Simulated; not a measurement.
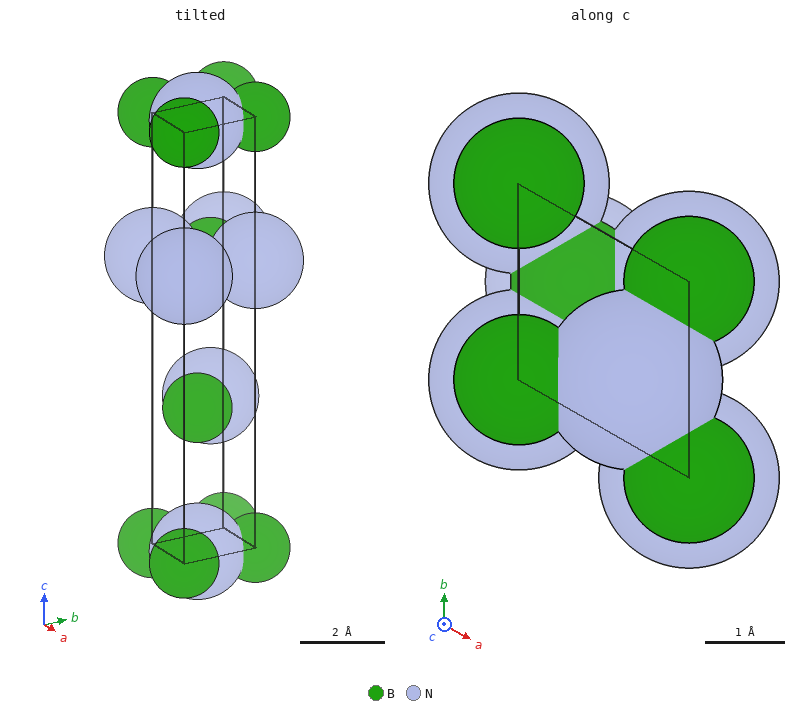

The image is a space-filling drawing of a crystal, viewed slightly off an axis and along the c axis. The edges of the conventional unit cell are marked.

BN, space group R3m (No. 160), a = 2.50 Å, b = 2.50 Å, c = 10.48 Å, α = 90.00°, β = 90.00°, γ = 120.00°.

Level of theory: DFT PBEsol, scalar-relativistic, plane waves, PAW. Settings were cutoff 420 eV, k-points about 0.25 Å⁻¹ apart, no spin polarisation.

### Classify it as metallic or gapped, with the value.

An insulator at this level, with a gap of 4.25 eV on the k-mesh (the true edges may lie between mesh points, so the gap can be somewhat smaller).

### What is the computed pressure?

The computed pressure is 0.0 GPa, close to zero.

Its origin is a structure listed in the Materials Project. Earlier steps of the study may have refined or changed the cell and positions. It went into a calculation with the program.

Cost: the run behind this (2 atoms in its input, 2 SCF iterations) needed 7.8 s of wall time on one thread of Arm Neoverse V1, with a peak memory of 0.33 GiB. The host was shared with other jobs. The program was a development build.
